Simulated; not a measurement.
**Which way do the moments of EuZn2Sb2 point?**

Aim: the direction that the moments of EuZn2Sb2 prefer, and how far the answer is converged.

Main program and level: unnamed code; LDA with U = 6 eV on Eu f; plane-wave spin-polarised DFT, collinear, default PAW files, self-consistent single point.

### 1. The starting structure

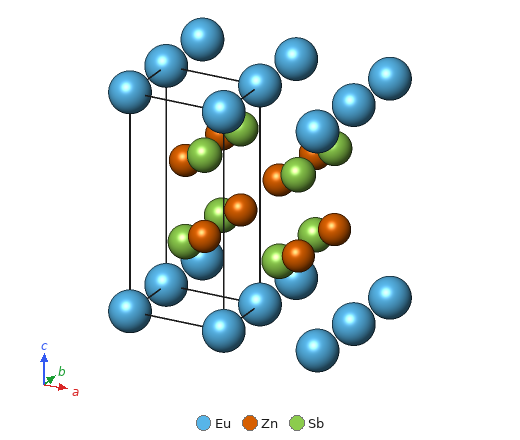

The starting structure, seen slightly off an axis (europium blue, zinc orange, antimony green). 2×2×1 cells are drawn. Some periodic images of atoms are drawn too.

### 2. Self-consistent state

The anisotropy is taken about the ferromagnetic state from the start «ferro +», the lowest with moments of 2 typed orders that finished; other orders were not tried. Wavevectors q are in fractions of the reciprocal vectors of the smallest cell of the crystal, not of the conventional one.

File input.yaml:

```yaml
crystal:
  lattice:
    - [4.5108652591, 0.0, 0.0]
    - [-2.2554326296, 3.9065239075, 0.0]
    - [0.0, 0.0, 7.52254615]
  atoms:
    - { symbol: Eu, position: [0.0, 0.0, 0.0], spin: 7.0 }
    - { symbol: Zn, position: [0.66666667, 0.33333333, 0.36150299] }
    - { symbol: Zn, position: [0.33333333, 0.66666667, 0.63849701] }
    - { symbol: Sb, position: [0.66666667, 0.33333333, 0.73257433] }
    - { symbol: Sb, position: [0.33333333, 0.66666667, 0.26742567] }
magnetization:
  spin_polarized: true
kpoints:
  mp_grid: { grid: [10, 10, 6] }
hamiltonian:
  xc: lda
  hubbard: { sites: [{ species: Eu, l: f, u_eff: 6.0 }] }
scf:
  occupations: { method: fermi_dirac, width: 0.05 }
  lower_state_search: "off"
checkpoint:
  write: ground.run
  compress: false
  write_wavefunctions: false
  write_every: 100000
```

Launch:

```sh
$ dft run input.yaml --threads 4 --pin off --max-ram 8192MiB --backend cpu --events-out ev --progress --plain --runs-dir out
```

Numbers of over 12 decimals in the logs are rounded to 6 here.

Output:

```text
Eu: projections on atomic orbitals take those of the free atom [Kr 4d10] 4f7 5s2 5p6 5d0 6s2, of charge +0.00 (hamiltonian.pseudopotentials.projection_atoms); the dataset's partial waves leave at most 1.0e-3 of an orbital's norm unspanned inside its sphere
Zn: projections on atomic orbitals take those of the free atom [Ar] 3d10 4s2, of charge +0.00 (hamiltonian.pseudopotentials.projection_atoms); the dataset's partial waves leave at most 6.8e-7 of an orbital's norm unspanned inside its sphere
Sb: projections on atomic orbitals take those of the free atom [Kr] 4d10 5s2 5p3, of charge +0.00 (hamiltonian.pseudopotentials.projection_atoms); the dataset's partial waves leave at most 3.6e-6 of an orbital's norm unspanned inside its sphere
Engine: dft, aarch64-unknown-linux-gnu
Pseudopotentials: kind: paw
Pseudopotential: Eu, paw, valence charge 17, recommended cutoff 420 eV (normal), Eu.paw
Pseudopotential: Zn, paw, valence charge 12, recommended cutoff 420 eV (normal), Zn.paw
Pseudopotential: Sb, paw, valence charge 15, recommended cutoff 420 eV (normal), Sb.paw
Functional definition: SPW92
  exchange = slater_x
  correlation = pw_c
Crystal: 5 atoms, lattice volume = 132.561 Å³
Basis set: ecut = 420 eV, 2575 PW (Γ)
Bands: 47, of which v1, the nominal top of the filled ones, is band 36 counted from 1 (35 counted from 0)
Symmetry: 12 space group operations
Space group: P-3m1 (ITA 164), of the structure as read, at distance tolerance 5.1e-5 Å
Magnetic group: BNS 164.85 (UNI 1315), of the structure as read, at distance tolerance 5.1e-5 Å
k-points: 72 of 600
Non-local potential: Eu, projectors of the file, l = 0: 3, l = 1: 2, l = 2: 2, l = 3: 3
Non-local potential: Zn, projectors of the file, l = 0: 2, l = 1: 2, l = 2: 3, l = 3: 1
Non-local potential: Sb, projectors of the file, l = 0: 2, l = 1: 2, l = 2: 2, l = 3: 2
PAW form: soft (Blöchl's): semilocal exchange-correlation on the pseudo side does not see the compensation charge
PAW frozen core: Eu, regenerated for the run's functional, and the local potential with it (the file was generated under x = pbe(κ = 0.804, μ = 0.219515), c = pbe(β = 0.066725))
PAW frozen core: Zn, regenerated for the run's functional, and the local potential with it (the file was generated under x = pbe(κ = 0.804, μ = 0.219515), c = pbe(β = 0.066725))
PAW frozen core: Sb, regenerated for the run's functional, and the local potential with it (the file was generated under x = pbe(κ = 0.804, μ = 0.219515), c = pbe(β = 0.066725))
PAW one-centre angular grid: Eu, 590 points (default); XC on 64 Gauss nodes
PAW one-centre angular grid: Zn, 590 points (default); XC on 64 Gauss nodes
PAW one-centre angular grid: Sb, 590 points (default); XC on 64 Gauss nodes
Initial density: superposition of atomic densities (chi_scale 0.1, normalization cell)
Starting moments: Σ|m| = 7 μB on 1 of 5 sites
Initial wavefunctions: pseudopotential atomic-orbital guess
Functional: x = slater, c = lda
SCF iter   1: F=—  HF=-27731.287787 eV  |F-HF|=—  |Δ(HF+E_count)|=         —  Δρ=1.81e-1 (↑1.81e-1 ↓1.35e-1)  dr2=6.90e0  dr2_m=2.98e1  M=7.054 μB ∫|m|=7.584 μB  β_m=1.00  ethr=3.10e-3  ⟨swp⟩=7.0  Hψ=29461  notcnv=0
preconditioner: auto → Kerker (q_TF=auto, 2.459 Å⁻¹)  [metal: Δε(μ)=0.036 eV  Ē_g=9.956 eV  σ=0.050 eV  W_gap=0.18  n_scr=34 (ndim 8)  ℏωp=22.6 eV  f_vac=0.016  D(μ)=0.60/eV (n_scr^D=2)]
spin=Collinear: Kerker preconditioning applied to the charge; magnetization (m = ρ↑ − ρ↓) channel mixes plain (no charge-response kernel on spin).
SCF iter   2: F=—  HF=-27723.323127 eV  |F-HF|=—  |Δ(HF+E_count)|=    7.96e0  Δρ=3.39e-2 (↑3.39e-2 ↓1.55e-2)  dr2=2.50e0  dr2_m=5.72e-1  M=7.001 μB ∫|m|=7.352 μB  β_m=1.00  ethr=3.10e-3  ⟨swp⟩=3.0  Hψ=17245  notcnv=0  defer=644
[...]
SCF iter   7: F=—  HF=-27731.661708 eV  |F-HF|=—  |Δ(HF+E_count)|=   2.66e-1  Δρ=3.52e-3 (↑3.52e-3 ↓6.61e-4)  dr2=1.52e-2  dr2_m=3.81e-3  M=6.995 μB ∫|m|=7.178 μB  β_m=0.30  ethr=2.66e-5  ⟨swp⟩=3.0  Hψ=13748  notcnv=0  defer=544
SCF iter   8: F=—  HF=-27731.756244 eV  |F-HF|=—  |Δ(HF+E_count)|=   9.45e-2  Δρ=1.04e-3 (↑1.04e-3 ↓7.73e-4)  dr2=1.80e-3  dr2_m=5.14e-4  M=6.996 μB ∫|m|=7.183 μB  β_m=1.00  ethr=2.14e-5  ⟨swp⟩=2.3  Hψ=11231  notcnv=0  defer=544
SCF iter   9: F=—  HF=-27731.811286 eV  |F-HF|=—  |Δ(HF+E_count)|=   5.50e-2  Δρ=4.35e-4 (↑4.19e-4 ↓4.35e-4)  dr2=4.89e-4  dr2_m=6.71e-5  M=6.997 μB ∫|m|=7.182 μB  β_m=1.00  ethr=2.53e-6  ⟨swp⟩=2.0  Hψ=12430  notcnv=0  defer=544
SCF iter  10: F=—  HF=-27731.836610 eV  |F-HF|=—  |Δ(HF+E_count)|=   2.53e-2  Δρ=3.59e-4 (↑3.59e-4 ↓2.08e-4)  dr2=2.85e-4  dr2_m=4.53e-5  M=6.997 μB ∫|m|=7.182 μB  β_m=0.30  ethr=6.89e-7  ⟨swp⟩=2.2  Hψ=11545  notcnv=0  defer=544
SCF iter  11: F=—  HF=-27731.848068 eV  |F-HF|=—  |Δ(HF+E_count)|=   1.15e-2  Δρ=2.05e-4 (↑2.05e-4 ↓1.30e-4)  dr2=3.79e-5  dr2_m=2.19e-5  M=6.997 μB ∫|m|=7.181 μB  β_m=0.30  ethr=4.01e-7  ⟨swp⟩=2.0  Hψ=11345  notcnv=0  defer=544
Mixer restart at iter 11: flushing history
spin-set hold released at iteration 11 (settled: charge residual and site-moment steps within their bounds): the magnetisation degrees of freedom join the quasi-Newton model from the next iteration; the mixer history was flushed
SCF iter  12: F=—  HF=-27731.854060 eV  |F-HF|=—  |Δ(HF+E_count)|=   5.99e-3  Δρ=1.49e-4 (↑1.11e-4 ↓1.49e-4)  dr2=1.79e-5  dr2_m=1.52e-5  M=6.997 μB ∫|m|=7.181 μB  β_m=0.65  ethr=5.34e-8  ⟨swp⟩=2.6  Hψ=12395  notcnv=0  defer=544
SCF iter  13: F=—  HF=-27731.860321 eV  |F-HF|=—  |Δ(HF+E_count)|=   6.26e-3  Δρ=4.96e-4 (↑4.96e-4 ↓6.75e-5)  dr2=1.99e-4  dr2_m=9.40e-5  M=6.997 μB ∫|m|=7.179 μB  β_m=0.52  ethr=2.52e-8  ⟨swp⟩=3.0  Hψ=16835  notcnv=0  defer=544
SCF iter  14: F=—  HF=-27731.860204 eV  |F-HF|=—  |Δ(HF+E_count)|=   1.17e-4  Δρ=1.06e-4 (↑1.06e-4 ↓6.66e-5)  dr2=3.87e-6  dr2_m=8.58e-6  M=6.997 μB ∫|m|=7.180 μB  β_m=0.76  ethr=2.52e-8  ⟨swp⟩=2.5  Hψ=12095  notcnv=0  defer=541
SCF iter  15: F=—  HF=-27731.860208 eV  |F-HF|=—  |Δ(HF+E_count)|=   4.03e-6  Δρ=3.20e-5 (↑3.20e-5 ↓1.43e-5)  dr2=1.32e-6  dr2_m=5.24e-7  M=6.997 μB ∫|m|=7.180 μB  β_m=0.88  ethr=5.46e-9  ⟨swp⟩=2.0  Hψ=9979  notcnv=0  defer=541
SCF iter  16: F=—  HF=-27731.860208 eV  |F-HF|=—  |Δ(HF+E_count)|=   8.91e-9  Δρ=7.54e-6 (↑7.54e-6 ↓7.41e-6)  dr2=3.77e-7  dr2_m=1.33e-9  M=6.997 μB ∫|m|=7.180 μB  β_m=0.85  ethr=1.86e-9  ⟨swp⟩=2.0  Hψ=9930  notcnv=0  defer=541
SCF iter  17: F=—  HF=-27731.860208 eV  |F-HF|=—  |Δ(HF+E_count)|=   2.35e-8  Δρ=4.46e-6 (↑4.46e-6 ↓4.29e-6)  dr2=1.88e-7  dr2_m=8.31e-10  M=6.997 μB ∫|m|=7.180 μB  β_m=0.81  ethr=5.31e-10  ⟨swp⟩=2.0  Hψ=8473  notcnv=0  defer=541
SCF iter  18: F=-27731.860208 eV  HF=-27731.860208 eV  |F-HF|=2.49e-8  |Δ(HF+E_count)|=   3.94e-8  Δρ=1.29e-6 (↑1.27e-6 ↓1.29e-6)  dr2=4.61e-8  dr2_m=2.62e-11  M=6.997 μB ∫|m|=7.180 μB  ethr=1.41e-10  ⟨swp⟩=14.2  Hψ=27758  notcnv=0
SCF 1 converged in 18 iterations: F = -27731.860208 eV  dr2 = 4.61e-8
[...]
SCF converged after 18 iterations
Magnetization: 6.9968 μB (38.9984 up, 32.0016 down)
Absolute magnetization: 7.1816 μB (∫|ρ↑−ρ↓|, with the PAW one-centre terms)
Spin contamination: 0.0234 ħ² per cell (⟨S²⟩ above its minimum at these occupations)
Per-site moments (μB) at R_I (Å): [(6.927661, 1.357474), (-0.00790862, 1.113252), (-0.00790862, 1.113252), (-0.020359, 1.113252), (-0.020359, 1.113252)]
Free energy (F): -27731.860208 eV
Harris-Foulkes:  -27731.860208 eV  (|F-HF|=2.49e-8)
Internal energy: -27731.857317 eV  (E = F + TS)
E sigma→0 (E₀):  -27731.858762 eV
Entropy (-TS):   -0.002891 eV (-0.578 meV/atom)
Fermi energy:    9.314358 eV
--- Per-component energies (eV) ---
  E_band       = -333.170581
  E_kinetic    = 1031.430437
  E_local      = -8887.421953  (includes V_loc(G=0)·N_el)
  E_nonlocal   = 2453.567159
  E_hartree    = 3808.096212
  E_xc         = -721.364372
  E_vxc        = -502.903521  (∫ρ·V_xc dr)
  E_hubbard    = 0.095036  (on-site DFT+U / exact-exchange correction)
  E_vhub       = -20.777680  (the Hubbard potential's part of the band-sum identity)
  E_paw        = -18560.433923  (= ΣΔE_a)
  E_vpaw       = -2023.254589  (= ΣTr[D̂ρ^β])
  E_aug_tail   = -0.000719  (compensation charges beyond the density's cutoff)
  E_ewald      = -6861.192012
  E_core_change = 5.366818  (= ΣΔE_core)
  E_smearing   = -0.002891  (= −TS)
  E_closure    = -0.000000  (closes the sum)
  Σ components = -27731.860208   (vs F -27731.860208, Δ=0.00e0)
Occupation matrices written to <dir>
```

Run time: 28 s. Hardware: 4 threads of Arm Neoverse V2, shared host; peak memory 1.1 GiB.

The column dr2 measures how far the density is from self-consistency, as an energy; F and HF (Harris–Foulkes) agree once it is small.

Site moment by atom:

| atom | site moment (μB) |
| --- | --- |
| Eu1 | 6.93 |
| Zn2 | -0.01 |
| Zn3 | -0.01 |
| Sb4 | -0.02 |
| Sb5 | -0.02 |

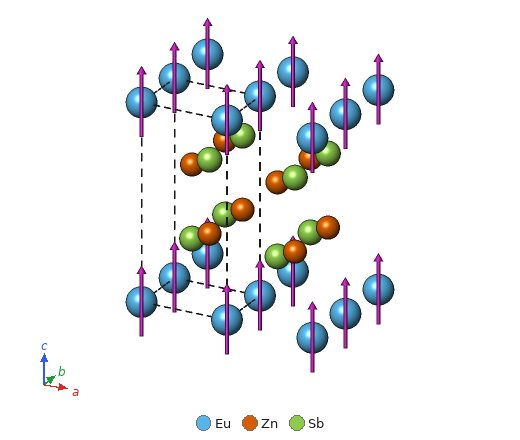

Site moment as arrows, the longest 6.93 μB. Up and down stand for the sign. Arrows give size and sign along the axis of quantisation, drawn up and down the page. 2×2×1 cells are drawn. Some periodic images of atoms are drawn too.

### 3. Anisotropy on a 10×10×6 mesh

Without spin–orbit coupling the computed energy does not depend on the moments' direction. This run adds it in second variation and turns the moments along several directions.

input.yaml, the sections that differ from step 2:

```yaml
crystal:
  lattice:
    - [4.5108652591, 0.0, 0.0]
    - [-2.2554326296, 3.9065239075, 0.0]
    - [0.0, 0.0, 7.52254615]
  atoms:
    - { symbol: Eu, position: [0.0, 0.0, 0.0], spin: 6.9 }
    - { symbol: Zn, position: [0.66666667, 0.33333333, 0.36150299] }
    - { symbol: Zn, position: [0.33333333, 0.66666667, 0.63849701] }
    - { symbol: Sb, position: [0.66666667, 0.33333333, 0.73257433] }
    - { symbol: Sb, position: [0.33333333, 0.66666667, 0.26742567] }
output:
  eigenstates:
    nscf_kmesh: { grid: [10, 10, 6] }
    top_band: c108
    magnetocrystalline_anisotropy: {}
checkpoint:
  read: ground.run
# magnetization, kpoints, hamiltonian, scf: as in step 2
```

Output:

```text
Warning: checkpoint.read: spin seed differs: saved …, current …; the loaded state replaces the seed-built initial guess (but the starting_ns of a DFT+U solve that opens without the state's occupation matrices), so the run may converge into the producing seed's basin, or, where the symmetry group that follows from this deck's starting moments and starting_ns does not hold the saved magnetisation, lose that magnetisation at its first build. Where atoms have moved since the state was saved, this difference can also decide whether moments are moved with them. A self-consistent run of this deck without the state starts from its starting moments and, under a DFT+U term, its starting_ns
[...]
Crystal: 5 atoms, lattice volume = 132.561 Å³
Basis set: ecut = 420 eV, 2575 PW (Γ)
Bands: 47, of which v1, the nominal top of the filled ones, is band 36 counted from 1 (35 counted from 0)
Symmetry: 12 space group operations
[...]
k-points: 72 of 600
[...]
Stability of the state it starts from, as read at its close in the collinear treatment: not read negative (Ritz values of 1 − χ₀K, real part plus size of imaginary part, from 0.90 to 0.94, by its mixing steps under the symmetry group of the SCF that read it); its run was given moments
Starting moments: Σ|m| = 6.9 μB on 1 of 5 sites; this step starts from the density that it was given
[...]
iter 1 solved again at ethr=6.12e-7 eV; its pass at ethr=3.10e-3 eV (dr2=4.34e-4 eV) is discarded
SCF iter   1: F=—  HF=-27731.860206 eV  |F-HF|=—  |Δ(HF+E_count)|=         —  Δρ=1.51e-6 (↑1.51e-6 ↓1.34e-6)  dr2=4.77e-8  dr2_m=1.63e-10  M=6.997 μB ∫|m|=7.180 μB  β_m=0.30  ethr=6.12e-7  ⟨swp⟩=3.2  Hψ=49169  notcnv=0
eigensolver tolerance schedule: the retry pair's looser diagonalisation over-reported the residual by 9115.81 of it (diagonalisation noise at an unbounded share of the residual, at the tolerance the schedule requests for it); recorded, not acted on — ethr = c·dr2/N_el stays at c = 1.0e-1
[...]
SCF iter   2: F=—  HF=-27731.860208 eV  |F-HF|=—  |Δ(HF+E_count)|=   1.66e-6  Δρ=1.12e-6 (↑1.11e-6 ↓1.12e-6)  dr2=3.65e-8  dr2_m=4.36e-11  M=6.997 μB ∫|m|=7.180 μB  β_m=0.65  ethr=6.71e-11  ⟨swp⟩=9.3  Hψ=30537  notcnv=0
SCF iter   3: F=-27731.860208 eV  HF=-27731.860208 eV  |F-HF|=8.85e-9  |Δ(HF+E_count)|=   1.55e-9  Δρ=1.04e-6 (↑1.04e-6 ↓7.61e-7)  dr2=1.50e-8  dr2_m=1.19e-10  M=6.997 μB ∫|m|=7.180 μB  ethr=5.14e-11  ⟨swp⟩=1.0  Hψ=14130  notcnv=0
SCF 1 converged in 3 iterations: F = -27731.860208 eV  dr2 = 1.50e-8
[...]
NSCF: frozen V_eff on 72 k-points
Magnetocrystalline anisotropy: 0 of 72 k-points coupled
Magnetocrystalline anisotropy: 44 of 72 k-points coupled
Magnetocrystalline anisotropy: 72 of 72 k-points coupled
WARN: output.eigenstates.magnetocrystalline_anisotropy: its error can be most of it. The directions' energies differ by 1.89e-4 eV, and taking the induced magnetisation to first order in the spin–orbit coupling leaves an estimated error of 2.61e-4 eV. Compare self-consistent runs with magnetization.spin_orbit
SCF converged after 3 iterations
Magnetization: 6.9968 μB (38.9984 up, 32.0016 down)
Absolute magnetization: 7.1816 μB (∫|ρ↑−ρ↓|, with the PAW one-centre terms)
[...]
Per-site moments (μB) at R_I (Å): [(6.927657, 1.357474), (-0.00790849, 1.113252), (-0.00790849, 1.113252), (-0.020359, 1.113252), (-0.020359, 1.113252)]
Free energy (F): -27731.860208 eV
[...]
Internal energy: -27731.857317 eV  (E = F + TS)
E sigma→0 (E₀):  -27731.858762 eV
Entropy (-TS):   -0.002891 eV (-0.578 meV/atom)
Fermi energy:    9.314359 eV
[...]
--- Band table (eV; the first three rows and the last of 144) ---
  k-point 0 ↑: bands = [... 32 lower, 7.0123, 7.0779, 7.8658, 7.8658, 8.9172, 9.5672, 9.5672, 9.7446, ... 7 higher]
  k-point 1 ↑: bands = [... 32 lower, 7.0127, 7.0779, 7.9445, 7.9445, 8.8032, 8.9791, 9.3656, 9.3656, ... 7 higher]
  k-point 2 ↑: bands = [... 32 lower, 7.0137, 7.0779, 7.8427, 8.1612, 8.1612, 8.9238, 8.9629, 8.9629, ... 7 higher]
  k-point 71 ↓: bands = [... 32 lower, 10.9114, 10.9403, 12.8267, 13.1388, 13.2887, 13.8320, 14.0797, 14.6657, ... 7 higher]
Occupation matrices written to <dir>
```

It took 81 s on 4 threads; peak memory 1.8 GiB; 5.2 min of CPU time.

Read from the output:

```yaml
free_energy: -27731.8602 eV
magnetization: 6.997 μB
symmetry_operations: 12
final_state: ferromagnetic
electrons_in_the_hubbard_shells: 6.989 electrons
kernel_scale: 1.006
goldstone_residual: 0.01103
uniaxial_constants_k1_k2: -0.1865, -0.002007 meV
k1_k2_by_tetrahedra: -0.1823, -0.007502 meV
```

(Continued in part 2 of 2.)

[Logs and program files are shortened in this print: banners, set-up blocks, solver, clock and traceback lines can be left out without a mark of their own.]

[Logs are printed without paths, hosts, clocks, repeated set-up lines and the standing remarks that a program may print on its own settings, such as how far it seeks lower states.]

[Hosts, paths, dates, database ids (printed as entryN), source tags and the programs' standing remarks are cut or masked in the printed files.]

[Where a cell is said to come from a database of computed structures, the database is the Materials Project.]
